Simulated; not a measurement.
# Te2Mo (P6_3/mmc): G0W0 under other settings

A base run on Te2Mo (P6_3/mmc), then changed inputs.

Calculated with an electronic-structure code; G0W0 on PBE, plane waves, PAW.

## (1) Starting point

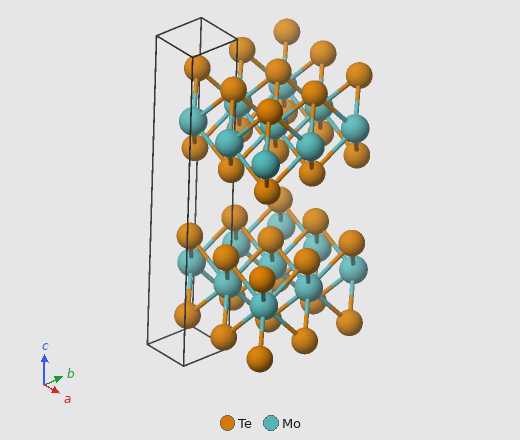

Start, viewed slightly off an axis; tellurium orange, molybdenum teal. 3×3×1 cells are drawn.

Structure file:

```cif
data_structure
_symmetry_space_group_name_H-M 'P 1'
_symmetry_Int_Tables_number 1
_cell_length_a 3.5182
_cell_length_b 3.5182
_cell_length_c 13.9736
_cell_angle_alpha 90.000
_cell_angle_beta 90.000
_cell_angle_gamma 120.000
_cell_volume 149.79
loop_
_atom_site_label
_atom_site_type_symbol
_atom_site_fract_x
_atom_site_fract_y
_atom_site_fract_z
_atom_site_occupancy
Te1 Te 0.33333 0.66667 0.62100 1
Te2 Te 0.66667 0.33333 0.12100 1
Te3 Te 0.33333 0.66667 0.87900 1
Te4 Te 0.66667 0.33333 0.37900 1
Mo5 Mo 0.33333 0.66667 0.25000 1
Mo6 Mo 0.66667 0.33333 0.75000 1
```

The cell and positions come from the Crystallography Open Database and are kept as given unless a step says otherwise. Spin-orbit coupling is left out unless a step names it. The default PAW set here is soft_2. Its files were made with PBE.

## (2) The base run: 6×6×2 mesh, 170 empty bands, screening to 63 eV

Now the one-shot GW correction: screening in the RPA, then the self-energy of the levels asked for.

Input file input.yaml:

```yaml
crystal:
  lattice:
    - [3.5182, 0.0, 0.0]
    - [-1.7591, 3.0468505756, 0.0]
    - [0.0, 0.0, 13.9736]
  atoms:
    - { symbol: Te, position: [0.3333333333, 0.6666666667, 0.621] }
    - { symbol: Te, position: [0.6666666667, 0.3333333333, 0.121] }
    - { symbol: Te, position: [0.3333333333, 0.6666666667, 0.879] }
    - { symbol: Te, position: [0.6666666667, 0.3333333333, 0.379] }
    - { symbol: Mo, position: [0.3333333333, 0.6666666667, 0.25] }
    - { symbol: Mo, position: [0.6666666667, 0.3333333333, 0.75] }
kpoints:
  mp_grid: { grid: [6, 6, 2] }
hamiltonian:
  xc: pbe
scf:
  occupations: { method: fixed }
gw:
  n_empty_bands: 170
  ecut_chi: 63
  qp_bands: [v2, c2]
  qp_kpoints: band_edges
  screening: { model: contour_deformation }
```

Run with:

```sh
dft run input.yaml --threads 3 --pin off --max-ram 92160MiB --backend cuda --events-out ev --progress --plain --runs-dir out --devices 1 --max-vram 13GiB  # rebuilt from the run's record
```

Numbers of over 12 decimals in the logs are rounded to 6 here.

The program printed:

```text
GPUs: using 1 of 1 available (devices: 1).
Engine: dft, x86_64-unknown-linux-gnu
Pseudopotentials: kind: paw
Pseudopotential: Te, paw, valence charge 16, recommended cutoff 420 eV (normal), Te.paw
Pseudopotential: Mo, paw, valence charge 14, recommended cutoff 420 eV (normal), Mo.paw
Functional definition: PBE
  parameter kappa = 0.804
  parameter beta = 0.066725
  exchange = pbe_x(kappa = kappa, mu = beta*pi^2/3)
  correlation = pbe_c(beta = beta)
device memory: the entry about to start is reckoned to put 2.7 GiB on a device that reports 57.5 GiB free (of which the cap on the GPU budget leaves the run 13.0 GiB)
GPU FFT provider: cuFFT
GPU libraries: cuBLAS 13.8.2, cuFFT 12.4.0, cuSOLVER 12.3.4
Crystal: 6 atoms, lattice volume = 149.789 Å³
Basis set: ecut = 420 eV, 2909 PW (Γ)
Bands: 56, of which v1, the nominal top of the filled ones, is band 46 counted from 1 (45 counted from 0)
Symmetry: 24 space group operations
Space group: P63/mmc (ITA 194), of the structure as read, at distance tolerance 5.3e-5 Å
k-points: 14 of 72
Non-local potential: Te, projectors of the file, l = 0: 2, l = 1: 2, l = 2: 2, l = 3: 2
Non-local potential: Mo, projectors of the file, l = 0: 3, l = 1: 2, l = 2: 2, l = 3: 1
PAW form: soft (Blöchl's): semilocal exchange-correlation on the pseudo side does not see the compensation charge
PAW one-centre angular grid: Te, 590 points (default); XC on 64 Gauss nodes
PAW one-centre angular grid: Mo, 590 points (default); XC on 64 Gauss nodes
Initial density: superposition of atomic densities (neutral atoms: chi_scale 0, normalization atom), corrected by the library's trained network
Initial wavefunctions: pseudopotential atomic-orbital guess
GPU buffer pool allocated for 55296 grid points (all kernels)
GPU transforms: local potential and band sums: pruned to the plane-wave sphere, on 24×24×96
Functional: x = pbe(κ = 0.804, μ = 0.219515), c = pbe(β = 0.066725)
SCF iter   1: F=—  HF=-37833.381216 eV  |F-HF|=—  |Δ(HF+E_count)|=         —  Δρ=4.19e-3  dr2=8.71e-3  ethr=1.77e-3  ⟨swp⟩=5.0  Hψ=2460  notcnv=0  defer=95
preconditioner: auto → Resta (q_TF=auto, 2.515 Å⁻¹)  ε∞=6.9  [insulator: Δε(μ)=0.830 eV  Ē_g=7.483 eV  n_scr=52 (ndim 8)  ℏωp=18.2 eV  f_vac=0.021  ε∞_Penn≈6.9]
SCF iter   2: F=—  HF=-37833.389481 eV  |F-HF|=—  |Δ(HF+E_count)|=   8.27e-3  Δρ=2.47e-3  dr2=2.99e-3  ethr=9.47e-6  ⟨swp⟩=2.4  Hψ=1199  notcnv=0  defer=112
SCF iter   3: F=—  HF=-37833.393603 eV  |F-HF|=—  |Δ(HF+E_count)|=   4.12e-3  Δρ=9.95e-4  dr2=2.69e-3  ethr=3.25e-6  ⟨swp⟩=2.0  Hψ=998  notcnv=0  defer=110
SCF iter   4: F=—  HF=-37833.393755 eV  |F-HF|=—  |Δ(HF+E_count)|=   1.53e-4  Δρ=1.22e-4  dr2=1.84e-5  ethr=2.92e-6  ⟨swp⟩=2.0  Hψ=916  notcnv=0  defer=110
[...]
E_band       = -1144.069831
  E_kinetic    = 1609.785122
  E_local      = -7394.316016  (includes V_loc(G=0)·N_el)
  E_nonlocal   = -952.600477
  E_hartree    = 4140.452821
  E_xc         = -866.129895
  E_vxc        = -877.433077  (∫ρ·V_xc dr)
  E_paw        = -25053.963139  (= ΣΔE_a)
  E_vpaw       = -1810.415581  (= ΣTr[D̂ρ^β])
  E_aug_tail   = -0.000600  (compensation charges beyond the density's cutoff)
  E_ewald      = -9316.621616
  E_smearing   = -0.000000  (= −TS)
  E_closure    = 0.000000  (closes the sum)
  Σ components = -37833.393800   (vs F -37833.393800, Δ=0.00e0)
--- Band table (eV; the first three rows and the last of 14) ---
  k-point 0: bands = [... 42 lower, 11.4630, 11.4630, 12.1533, 12.4768, 15.3790, 15.3790, 15.5118, 15.5118, ... 6 higher]
  k-point 1: bands = [... 42 lower, 11.4454, 11.4454, 12.3955, 12.3955, 15.4167, 15.4167, 15.4167, 15.4167, ... 6 higher]
  k-point 2: bands = [... 42 lower, 11.2493, 11.4875, 12.0321, 12.1938, 14.2805, 14.5480, 14.5744, 14.8163, ... 6 higher]
  k-point 13: bands = [... 42 lower, 10.4828, 10.4828, 12.2673, 12.2673, 13.4563, 13.4563, 14.1035, 14.1035, ... 6 higher]
--- G₀W₀: contour deformation, 7 samples at zero and on the imaginary axis and 1 off it, 72 q-points, 170 empty bands' worth ---
  eigenvalues of the whole cell's RPA ε∞ on this k-mesh (on a slab, of 1 + 4πα/V) = 10.7398, 20.1646, 20.1646; static W/v taken at q = 0 is 0.052552
  gw.qp_kpoints: band_edges: 13 of 14 stored k-points solved, in 1 pass; an edge of the gap read off the rows below is read off those points alone
    valence top: of the k-points left out ik 5 came nearest to being solved in a further pass, in band 46 (counted from 1, as in the quasiparticle table): it holds the edge there only if its correction is more favourable than any solved in that band by at least 0.798 eV; those differ by 0.438 eV
    conduction bottom: of the k-points left out ik 5 came nearest to being solved in a further pass, in band 47 (counted from 1, as in the quasiparticle table): it holds the edge there only if its correction is more favourable than any solved in that band by at least 0.551 eV; those differ by 0.249 eV
    ik  band        ε_KS         Σx   Σc(E_QP)       V_xc       Z   E_QP_lin       E_QP  E_QP is
     0    45     12.1533   -16.2237     1.4800   -14.7039  0.7687    12.1136    12.1136  root
     0    46     12.4768   -18.8277     0.7042   -18.5220  0.7312    12.8735    12.8754  root
     0    47     15.3790   -12.6210    -3.6776   -16.8236  0.7335    15.9138    15.9039  root
     0    48     15.3790   -12.6210    -3.6776   -16.8236  0.7335    15.9138    15.9039  root
     1    45     12.3955   -18.2145     0.9029   -17.6124  0.7393    12.6951    12.6964  root
     1    46     12.3955   -18.2145     0.9029   -17.6124  0.7393    12.6951    12.6964  root
     1    47     15.4167   -12.5953    -3.7030   -16.8153  0.7312    15.9429    15.9337  root
     1    48     15.4167   -12.5953    -3.7030   -16.8153  0.7312    15.9429    15.9337  root
[...]
13    45     12.2673   -18.0639     0.5966   -17.8507  0.7232    12.6489    12.6508  root
    13    46     12.2673   -18.0639     0.5966   -17.8507  0.7232    12.6489    12.6508  root
    13    47     13.4563   -15.3359    -3.6104   -19.6408  0.7166    14.1640    14.1507  root
    13    48     13.4563   -15.3359    -3.6104   -19.6408  0.7166    14.1640    14.1507  root
[key lines of the parts left out:]
SCF converged after 7 iterations
Free energy (F): -37833.393800 eV
Fermi energy:    12.476785 eV
```

It took 18 s on 1 × NVIDIA H100 80GB HBM3 (shared by 6 runs) with 3 threads of AMD EPYC 7R13 (Zen 3), shared host; peak memory 1.3 GiB; 23 s of CPU time.

This step gave:

* bands summed: 216
* RPA ε∞ on this mesh (eigenvalues): 10.74, 20.16, 20.16
* plane waves in the screening matrix: 163
* q-points in the mesh: 72
* G0W0 gap on the mesh: 0.9466 eV
* k of the valence top: 0, 0, 0
* k of the conduction bottom: 0.1667, 0.1667, 0
* starting gap on the mesh: 0.8260 eV
* Z at the valence top: 0.7312
* Z at the conduction bottom: 0.7429
* least direct G0W0 gap on the computed points: 1.309 eV

The gap on the mesh goes from 0.83 eV to 0.95 eV, a correction of +0.12 eV. Between the two edge states, bare exchange in place of the xc potential would open the gap by 4.04 eV, and correlation takes back 3.92 eV.

## (3) Variant: static remainder

This step: G0W0 on PBE, plane waves, norm-conserving pseudopotentials.

Edit input.yaml of step 2 so:

```diff
@@ -16,2 +16,3 @@
   xc: pbe
+  pseudopotentials: { kind: nc }
 scf:
@@ -19,4 +20,4 @@
 gw:
-  n_empty_bands: 170
-  ecut_chi: 63
+  n_empty_bands: 158
+  ecut_chi: 100
   qp_bands: [v2, c2]
@@ -24 +25,2 @@
   screening: { model: contour_deformation }
+  static_remainder: true
```

The program printed:

```text
Warning: gw takes pair_densities: pseudo, which can misplace gaps by tens of per cent, since gw.static_remainder lacks the terms of the atoms
GPUs: using 1 of 1 available (devices: 1).
[...]
GPU FFT provider: cuFFT
GPU libraries: cuBLAS 13.8.2, cuFFT 12.4.0, cuSOLVER 12.3.4
Crystal: 6 atoms, lattice volume = 149.789 Å³
Basis set: ecut = 1120 eV, 12821 PW (Γ)
Bands: 56, of which v1, the nominal top of the filled ones, is band 46 counted from 1 (45 counted from 0)
[... 1 set-up line as in the run before ...]
[...]
k-points: 14 of 72
[...]
GPU buffer pool allocated for 256000 grid points (all kernels)
[...]
SCF iter   1: F=—  HF=-15232.094705 eV  |F-HF|=—  |Δ(HF+E_count)|=         —  Δρ=5.54e-2  dr2=6.34e0  ethr=3.10e-3  ⟨swp⟩=5.1  Hψ=2505  notcnv=0  defer=94
[...]
SCF iter   9: F=-15230.651256 eV  HF=-15230.651256 eV  |F-HF|=1.00e-7  |Δ(HF+E_count)|=   2.08e-6  Δρ=7.71e-6  dr2=8.79e-8  ethr=1.09e-10  ⟨swp⟩=11.3  Hψ=3990  notcnv=0
SCF 1 converged in 9 iterations: F = -15230.651256 eV  dr2 = 8.79e-8
[...]
NSCF: frozen V_eff on 14 k-points
[...]
G₀W₀ screening: q 1/14
[... further progress lines ...]
SCF converged after 9 iterations
Free energy (F): -15230.651256 eV
[...]
Internal energy: -15230.651256 eV  (E = F + TS)
E sigma→0 (E₀):  -15230.651256 eV
Fermi energy:    12.782871 eV
[...]
--- Band table (eV; the first three rows and the last of 14) ---
  k-point 0: bands = [... 42 lower, 11.7628, 11.7628, 12.4611, 12.7829, 15.6762, 15.6762, 15.8086, 15.8086, ... 6 higher]
  k-point 1: bands = [... 42 lower, 11.7452, 11.7452, 12.7018, 12.7018, 15.7138, 15.7138, 15.7138, 15.7138, ... 6 higher]
  k-point 2: bands = [... 42 lower, 11.5519, 11.7888, 12.3375, 12.5045, 14.5791, 14.8449, 14.8734, 15.1116, ... 6 higher]
  k-point 13: bands = [... 42 lower, 10.7946, 10.7946, 12.5679, 12.5679, 13.7559, 13.7559, 14.4069, 14.4069, ... 6 higher]
[...]
static-remainder magnitude (band-truncation diagnostic): 1.3293 eV
[...]
0    45     12.4611   -15.1724     1.6645   -12.6115  0.7664    11.5416    11.5648  root
     0    46     12.7829   -16.7015     0.3925   -15.9918  0.7267    12.4641    12.4656  root
     0    47     15.6762   -11.0161    -3.5990   -14.1848  0.7297    15.2514    15.2458  root
     0    48     15.6762   -11.0161    -3.5990   -14.1848  0.7297    15.2514    15.2458  root
     1    45     12.7018   -16.3416     0.7043   -15.1948  0.7353    12.2558    12.2593  root
     1    46     12.7018   -16.3416     0.7043   -15.1948  0.7353    12.2558    12.2593  root
     1    47     15.7138   -10.9870    -3.6202   -14.1681  0.7275    15.2804    15.2747  root
     1    48     15.7138   -10.9870    -3.6202   -14.1681  0.7275    15.2804    15.2747  root
[...]
13    45     12.5679   -16.0553     0.2629   -15.5649  0.7186    12.3394    12.3403  root
    13    46     12.5679   -16.0553     0.2629   -15.5649  0.7186    12.3394    12.3403  root
    13    47     13.7559   -12.8630    -4.0254   -16.9253  0.7111    13.7929    13.7928  root
    13    48     13.7559   -12.8630    -4.0254   -16.9253  0.7111    13.7929    13.7928  root
```

Run time: 61 s. Hardware: 1 × NVIDIA H100 80GB HBM3 (shared by 6 runs) with 3 threads; peak memory 2 GiB.

Against the base:

```csv
setting,base,variant
files,default PAW,norm-conserving
empty bands,170,158
screening cutoff (eV),63,100
static remainder,-,true
```

```csv
quantity,variant,base
starting gap on the mesh,0.820,0.826
G0W0 gap on the mesh,1.010,0.947
least direct G0W0 gap on the computed points,1.314,1.309
Z at the valence top,0.718,0.731
Z at the conduction bottom,0.739,0.743
```

## (4) Results

```
base             : 0.95 eV, 18 s
static remainder : 1.01 eV, 61 s
```

Static remainder: the gap moves by +0.06 eV and the time by a factor of 3.5 (the plane-wave cutoff goes from 420 to 1120 eV); such settings are too crude to quote. The variant differs from the base in files, empty bands, screening cutoff and static remainder together, so the change can't be laid to one of them. This option needs pseudo pair densities, which the log warns can misplace gaps. All runs here use a coarse mesh and modest cutoffs; they test settings and are not final values. The 6×6×2 mesh is coarse for this cell (its supercell is 21 Å along the shortest edge). The RPA ε∞ on it, from the PBE start, is 10.74 and 20.16; such meshes misread the long-range screening, most where the gap is narrow. The many-body steps are scalar-relativistic: spin-orbit coupling is not in them.

[Paths, hosts, dates, memory and timing lines, banners, echoed tables and standing remarks are left out of the program output.]

[Logs are printed without paths, hosts, clocks, repeated set-up lines and the standing remarks that a program may print on its own settings, such as how far it seeks lower states.]

[Runs of the session that timed out or met a known fault of the program may be left out.]

[Cells called generated may have been cut or substituted from an entry of the Crystallography Open Database or the Materials Project.]

[Hosts, paths, dates, database ids (printed as entryN), source tags and the programs' standing remarks are cut or masked in the printed files.]
